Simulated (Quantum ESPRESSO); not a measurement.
# PtS2 (P-3m1): functionals and potentials for phonons

Wanted: the same phonon run on PtS2 (P-3m1) at several levels.

Method: DFT LDA, scalar-relativistic, plane waves, PseudoDojo norm-conserving pseudopotentials, in Quantum ESPRESSO 7.5.

### 1. The structure

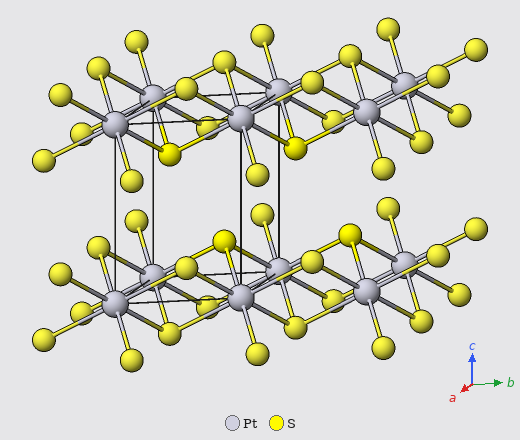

Start, viewed slightly off an axis; platinum light grey, sulfur yellow. 1×2×1 cells are drawn. Some periodic images of atoms are drawn too.

### 2. A first look

Before anything dear is run, a loose run with smearing shows whether this is a metal and how far the cell is from rest.

The input, probe.in:

```
&control
   calculation = 'scf'
   prefix = 'x'
   outdir = './tmp'
   pseudo_dir = './pseudo'
   tprnfor = .true.
   tstress = .true.
   verbosity = 'high'
/
&system
   ibrav = 0
   nat = 3
   ntyp = 2
   ecutwfc = 84.0
   occupations = 'smearing'
   smearing = 'gaussian'
   degauss = 0.01
/
&electrons
   conv_thr = 1.0d-07
   mixing_beta = 0.7
   electron_maxstep = 100
/
ATOMIC_SPECIES
 Pt    195.0840  Pt.upf
 S      32.0600  S.upf
CELL_PARAMETERS angstrom
     3.543200000    0.000000000    0.000000000
    -1.771600000    3.068501210    0.000000000
     0.000000000    0.000000000    5.038800000
ATOMIC_POSITIONS crystal
 Pt     0.000000000   0.000000000   0.000000000
 S      0.333333330   0.666666670   0.227000000
 S      0.666666670   0.333333330   0.773000000
K_POINTS automatic
 6 6 4 0 0 0
```

Run with:

```
$ OMP_NUM_THREADS=1 mpirun -n 8 pw.x -nk 8 -in probe.in > probe.out
```

Log:

```text
[banners, grids, parts of the stress and lines that vanish by symmetry left out]
Program PWSCF v.7.5
     Message from routine setup:
     using ibrav=0 with symmetry is DISCOURAGED, use correct ibrav instead
[...]
kinetic-energy cutoff     =      84.0000  Ry
     charge density cutoff     =     336.0000  Ry
     scf convergence threshold =      1.0E-07
[...]
Exchange-correlation= SLA  PW   NOGX NOGC
                           (   1   4   0   0   0   0   0)
[...]
12 Sym. Ops., with inversion, found
[...]
(     0          1          0      )
                  (     0          0          1      )
[...]
(  0.0000000  1.0000000  0.0000000 )
                  (  0.0000000  0.0000000  1.0000000 )
[...]
(    -1         -1          0      )
                  (     0          0         -1      )
[...]
(    -1          0          0      )
                  (     0          0          1      )
[...]
( -0.8660254 -0.5000000  0.0000000 )
                  (  0.0000000  0.0000000  1.0000000 )
[...]
number of k points=    24  Gaussian smearing, width (Ry)=  0.0100
[...]
End of self-consistent calculation
[...]
the Fermi energy is    11.2090 ev
!    total energy              =    -305.69993199 Ry
[...]
convergence has been achieved in   9 iterations
[...]
atom    1 type  1   force =     0.00000000   -0.00000000    0.00000000
     atom    2 type  2   force =     0.00000000    0.00000000    0.03075994
     atom    3 type  2   force =     0.00000000    0.00000000   -0.03075994
[...]
Total force =     0.043501     Total SCF correction =     0.000288
[...]
total   stress  (Ry/bohr**3)                   (kbar)     P=       33.73
[...]
XML data file, charge density, pseudopotentials, collected wavefunctions

   JOB DONE.
```

Elapsed: 5.5 s, on 8 MPI ranks of Arm Neoverse V1, shared host.

This step gave:

```
volume per atom   : 18.26 Å³
pressure          : 3.373 GPa
gap on the k-mesh : 0.8537 eV
```

A gap of 0.85 eV opens on this mesh, so the crystal is taken as an insulator; the start stands at 3.4 GPa.

### 3. Relaxing the cell and atoms

The relaxation runs at a cutoff a fifth above that of the response, since stress converges more slowly with the basis than frequencies do. Forces and stress are brought to rest with tight thresholds.

The input, relax.in:

```
&control
   calculation = 'vc-relax'
   prefix = 'x'
   outdir = './tmp'
   pseudo_dir = './pseudo'
   tprnfor = .true.
   tstress = .true.
   forc_conv_thr = 2.0d-05
   etot_conv_thr = 1.0d-07
   nstep = 40
/
&system
   ibrav = 0
   nat = 3
   ntyp = 2
   ecutwfc = 101
   occupations = 'fixed'
   nbnd = 17
/
&electrons
   conv_thr = 1.0d-11
   mixing_beta = 0.7
   electron_maxstep = 100
/
&ions
/
&cell
   press_conv_thr = 0.2
/
ATOMIC_SPECIES
 Pt    195.0840  Pt.upf
 S      32.0600  S.upf
CELL_PARAMETERS angstrom
     3.543200000    0.000000000    0.000000000
    -1.771600000    3.068501210    0.000000000
     0.000000000    0.000000000    5.038800000
ATOMIC_POSITIONS crystal
 Pt     0.000000000   0.000000000   0.000000000
 S      0.333333330   0.666666670   0.227000000
 S      0.666666670   0.333333330   0.773000000
K_POINTS automatic
 9 9 4 0 0 0
```

Run with:

```
$ OMP_NUM_THREADS=1 mpirun -n 8 pw.x -nk 8 -in relax.in > relax.out
```

Log:

```text
[banners, grids, parts of the stress and lines that vanish by symmetry left out]
[banner, memory and clock lines left out]
Program PWSCF v.7.5

[...]
kinetic-energy cutoff     =     101.0000  Ry
     charge density cutoff     =     404.0000  Ry
     scf convergence threshold =      1.0E-11
[...]
energy convergence thresh.=      1.0E-07
     force convergence thresh. =      2.0E-05
     press convergence thresh. =      2.0E-01
     Exchange-correlation= SLA  PW   NOGX NOGC
                           (   1   4   0   0   0   0   0)
[...]
12 Sym. Ops., with inversion, found
[...]
number of k points=    43
[...]
End of self-consistent calculation
[...]
highest occupied, lowest unoccupied level (ev):    10.7623   11.6360
!    total energy              =    -305.70022246 Ry
[...]
convergence has been achieved in  12 iterations
[...]
atom    1 type  1   force =     0.00000000    0.00000000    0.00000000
     atom    2 type  2   force =     0.00000000    0.00000000    0.03050837
     atom    3 type  2   force =    -0.00000000   -0.00000000   -0.03050837
     Total force =     0.043145     Total SCF correction =     0.000004
[...]
total   stress  (Ry/bohr**3)                   (kbar)     P=       33.57
[...]
number of bfgs steps    =   0
[...]
CELL_PARAMETERS (angstrom)
[...]
ATOMIC_POSITIONS (crystal)
Pt               0.0000000000        0.0000000000        0.0000000000
S                0.3333333300        0.6666666700        0.2302040041
S                0.6666666700        0.3333333300        0.7697959959
[...]
New effective cutoffs (rho, wfc):  399.34   99.91
[...]
End of self-consistent calculation
[...]
highest occupied, lowest unoccupied level (ev):    10.4604   11.2731
!    total energy              =    -305.70208980 Ry
[...]
convergence has been achieved in   8 iterations
[...]
atom    1 type  1   force =     0.00000000   -0.00000000    0.00000000
     atom    2 type  2   force =    -0.00000000   -0.00000000    0.01231907
     atom    3 type  2   force =    -0.00000000   -0.00000000   -0.01231907
     Total force =     0.017422     Total SCF correction =     0.000000
[...]
total   stress  (Ry/bohr**3)                   (kbar)     P=       -6.52
[...]
number of bfgs steps    =   1
[...]
CELL_PARAMETERS (angstrom)
[...]
ATOMIC_POSITIONS (crystal)
Pt               0.0000000000       -0.0000000000       -0.0000000000
[...]
New effective cutoffs (rho, wfc):  400.09  100.04
[...]
End of self-consistent calculation
[...]
highest occupied, lowest unoccupied level (ev):    10.4907   11.2930
!    total energy              =    -305.70252646 Ry
[...]
convergence has been achieved in   8 iterations
[...]
atom    1 type  1   force =     0.00000000    0.00000000   -0.00000000
     atom    2 type  2   force =    -0.00000000   -0.00000000    0.00813148
     atom    3 type  2   force =     0.00000000    0.00000000   -0.00813148
     Total force =     0.011500     Total SCF correction =     0.000007
[...]
total   stress  (Ry/bohr**3)                   (kbar)     P=      -11.09
[...]
number of bfgs steps    =   2
[...]
CELL_PARAMETERS (angstrom)
[...]
ATOMIC_POSITIONS (crystal)
[...]
New effective cutoffs (rho, wfc):  401.75  100.49
[...]
Total force =     0.001297     Total SCF correction =     0.000001
[...]
total   stress  (Ry/bohr**3)                   (kbar)     P=       16.99
[...]
number of bfgs steps    =  11
[...]
highest occupied, lowest unoccupied level (ev):    13.2929   13.1914
!    total energy              =    -305.70668638 Ry
[...]
convergence has been achieved in   8 iterations
[...]
Total force =     0.000568     Total SCF correction =     0.000002
[...]
total   stress  (Ry/bohr**3)                   (kbar)     P=        9.25
[...]
number of bfgs steps    =  12
[...]
highest occupied, lowest unoccupied level (ev):    13.1537   13.0504
!    total energy              =    -305.70681729 Ry
[...]
convergence has been achieved in   8 iterations
[...]
Total force =     0.000083     Total SCF correction =     0.000001
[...]
total   stress  (Ry/bohr**3)                   (kbar)     P=        0.77
[...]
number of bfgs steps    =  13
[...]
New effective cutoffs (rho, wfc):  491.17  123.16
[...]
highest occupied, lowest unoccupied level (ev):    13.1557   13.0472
!    total energy              =    -305.70681859 Ry
[...]
convergence has been achieved in   7 iterations
[...]
atom    2 type  2   force =    -0.00000000   -0.00000000    0.00004279
     atom    3 type  2   force =    -0.00000000    0.00000000   -0.00004279
     Total force =     0.000061     Total SCF correction =     0.000000
[...]
total   stress  (Ry/bohr**3)                   (kbar)     P=        0.05
[...]
number of bfgs steps    =  14
[...]
CELL_PARAMETERS (angstrom)
[...]
ATOMIC_POSITIONS (crystal)
[...]
New effective cutoffs (rho, wfc):  491.28  123.19
[...]
End of self-consistent calculation
[...]
highest occupied, lowest unoccupied level (ev):    13.1580   13.0485
!    total energy              =    -305.70681860 Ry
[...]
convergence has been achieved in   6 iterations
[...]
atom    1 type  1   force =     0.00000000   -0.00000000   -0.00000000
     atom    2 type  2   force =     0.00000000    0.00000000    0.00001673
     atom    3 type  2   force =    -0.00000000    0.00000000   -0.00001673
     Total force =     0.000024     Total SCF correction =     0.000000
[...]
total   stress  (Ry/bohr**3)                   (kbar)     P=        0.02
[...]
bfgs converged in  16 scf cycles and  15 bfgs steps
[...]
End of BFGS Geometry Optimization
     Final enthalpy           =    -305.7068186003 Ry
     File ./tmp/x.bfgs deleted, as requested
[...]
CELL_PARAMETERS (angstrom)
[...]
ATOMIC_POSITIONS (crystal)
[...]
S                0.3333333300        0.6666666700        0.2607792414
S                0.6666666700        0.3333333300        0.7392207586
[...]
Final scf calculation at the relaxed structure.
[...]
kinetic-energy cutoff     =     101.0000  Ry
     charge density cutoff     =     404.0000  Ry
     scf convergence threshold =      2.1E-13
[...]
press convergence thresh. =      2.0E-01
     Exchange-correlation= SLA  PW   NOGX NOGC
                           (   1   4   0   0   0   0   0)
[...]
12 Sym. Ops., with inversion, found
[...]
number of k points=    43
[...]
End of self-consistent calculation
[...]
highest occupied, lowest unoccupied level (ev):    13.1580   13.0485
!    total energy              =    -305.70680382 Ry
[...]
convergence has been achieved in  13 iterations
[...]
atom    1 type  1   force =    -0.00000000   -0.00000000    0.00000000
     atom    2 type  2   force =    -0.00000000   -0.00000000    0.00001831
     atom    3 type  2   force =    -0.00000000   -0.00000000   -0.00001831
     Total force =     0.000026     Total SCF correction =     0.000000
[...]
total   stress  (Ry/bohr**3)                   (kbar)     P=       -0.01
[...]
XML data file, charge density, pseudopotentials, collected wavefunctions
```

It took 3.3 min on 8 MPI ranks.

Relaxation path:

| step | energy less that of the first step (eV) | largest force (eV/Å) | pressure (GPa) | volume (Å³) |
| --- | --- | --- | --- | --- |
| 1 | 0.0000 | 0.7844 | 3.36 | 54.78 |
| 2 | -0.0254 | 0.3167 | -0.65 | 55.73 |
| 3 | -0.0313 | 0.2091 | -1.11 | 55.63 |
| 4 | -0.0371 | 0.1354 | -1.15 | 55.35 |
| 5 | -0.0437 | 0.0590 | -0.90 | 54.80 |
| 6 | -0.0488 | 0.0162 | -0.30 | 53.88 |
| 7 | -0.0518 | 0.0282 | -0.01 | 53.40 |
| 8 | -0.0553 | 0.0317 | 0.20 | 52.97 |
| 9 | -0.0606 | 0.0324 | 0.43 | 52.39 |
| 10 | -0.0684 | 0.0298 | 0.74 | 51.59 |
| 11 | -0.0782 | 0.0240 | 1.18 | 50.48 |
| 12 | -0.0846 | 0.0236 | 1.70 | 49.01 |
| 13 | -0.0879 | 0.0103 | 0.93 | 49.60 |
| 14 | -0.0897 | 0.0015 | 0.08 | 49.92 |
| 15 | -0.0897 | 0.0011 | 0.01 | 49.92 |
| 16 | -0.0897 | 0.0004 | 0.00 | 49.92 |
| 17 | -0.0895 | 0.0005 | 0.00 | 49.92 |

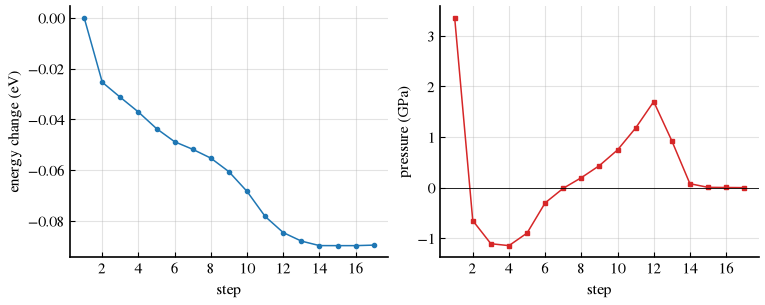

Energy and pressure along the relaxation.

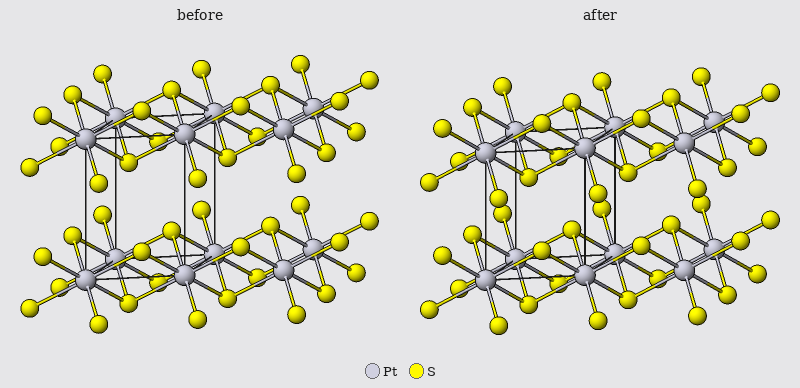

The structure before and after the relaxation, drawn at the same scale.

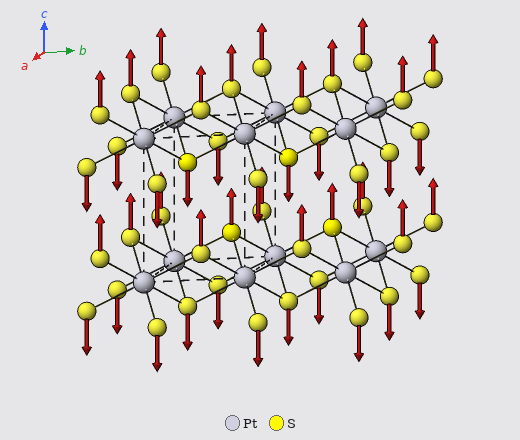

Displacements in the relaxation, exaggerated, measured against the changing cell; the longest in the cell stands for 0.15 Å. 1×2×1 cells are drawn. Some periodic images of atoms are drawn too.

```csv
"conventional cell, symmetrised",before,after,change
a (Å),3.543,3.560,+0.5 %
b (Å),3.543,3.560,+0.5 %
c (Å),5.039,4.549,-9.7 %
volume (Å³/atom),18.26,16.64,-8.9 %
```

The atoms that moved most (Å, as changes of fractional coordinates times the final cell):

| atom | dx | dy | dz | length |
| --- | --- | --- | --- | --- |
| S3 | 0.000 | 0.000 | -0.154 | 0.154 |
| S2 | 0.000 | 0.000 | 0.154 | 0.154 |

Final coordinates:

```
CELL_PARAMETERS angstrom
3.55954 0.00000 0.00000
-1.77977 3.08265 0.00000
0.00000 0.00000 4.54901
ATOMIC_POSITIONS crystal
Pt 0.00000 0.00000 0.00000
S 0.33333 0.66667 0.26078
S 0.66667 0.33333 0.73922
```

The last row of the table of steps is pw.x's closing run on a basis chosen anew for the final cell, so its energy can jump.

Read from the output:

```yaml
volume_per_atom: 16.64 Å³
pressure: -0.001333 GPa
gap_on_the_k_mesh: 0 eV
```

The volume changes by -8.9 % from the cell with which this run began.

### 4. Self-consistent run for the response

The response is built on this ground state, so it is converged far tighter than an energy would need. Occupations are smeared.

The input, scf.in:

```
&control
   calculation = 'scf'
   prefix = 'x'
   outdir = './tmp'
   pseudo_dir = './pseudo'
   tprnfor = .true.
   tstress = .true.
/
&system
   ibrav = 0
   nat = 3
   ntyp = 2
   ecutwfc = 84.0
   occupations = 'smearing'
   smearing = 'gaussian'
   degauss = 0.003
/
&electrons
   conv_thr = 1.0d-12
   mixing_beta = 0.7
   electron_maxstep = 100
/
ATOMIC_SPECIES
 Pt    195.0840  Pt.upf
 S      32.0600  S.upf
CELL_PARAMETERS angstrom
     3.559536824    0.000000000    0.000000000
    -1.779768412    3.082649316    0.000000000
     0.000000000    0.000000000    4.549007616
ATOMIC_POSITIONS crystal
 Pt     0.000000000   0.000000000   0.000000000
 S      0.333333333   0.666666667   0.260779241
 S      0.666666667   0.333333333   0.739220759
K_POINTS automatic
 12 12 8 0 0 0
```

Run with:

```
$ OMP_NUM_THREADS=1 mpirun -n 8 pw.x -nk 8 -in scf.in > scf.out
```

Log:

```text
[banners, grids, parts of the stress and lines that vanish by symmetry left out]
[banner, memory and clock lines left out]
Program PWSCF v.7.5

[...]
kinetic-energy cutoff     =      84.0000  Ry
     charge density cutoff     =     336.0000  Ry
     scf convergence threshold =      1.0E-12
[...]
Exchange-correlation= SLA  PW   NOGX NOGC
                           (   1   4   0   0   0   0   0)
[...]
12 Sym. Ops., with inversion, found
[...]
number of k points=   131  Gaussian smearing, width (Ry)=  0.0030
[...]
End of self-consistent calculation
[...]
the Fermi energy is    12.9949 ev
!    total energy              =    -305.70689229 Ry
[...]
convergence has been achieved in  13 iterations
[...]
atom    1 type  1   force =     0.00000000    0.00000000    0.00000000
     atom    2 type  2   force =     0.00000000    0.00000000    0.00075165
     atom    3 type  2   force =     0.00000000    0.00000000   -0.00075165
     Total force =     0.001063     Total SCF correction =     0.000000
[...]
total   stress  (Ry/bohr**3)                   (kbar)     P=       -0.06
[...]
XML data file, charge density, pseudopotentials, collected wavefunctions
```

The job ended after 34 s (8 MPI ranks; 4.5 min of CPU time).

Numbers from this step:

```
pressure : -0.006000 GPa
```

The cell stands at -0.0060 GPa, close enough for phonons.

(Continued in part 2 of 6.)

[Host names and launcher messages were left out of these logs when they were recorded.]

[Logs are printed without paths, hosts, clocks, repeated set-up lines and the standing remarks that a program may print on its own settings, such as how far it seeks lower states.]

[Hosts, paths, dates, database ids (printed as entryN), source tags and the programs' standing remarks are cut or masked in the printed files.]
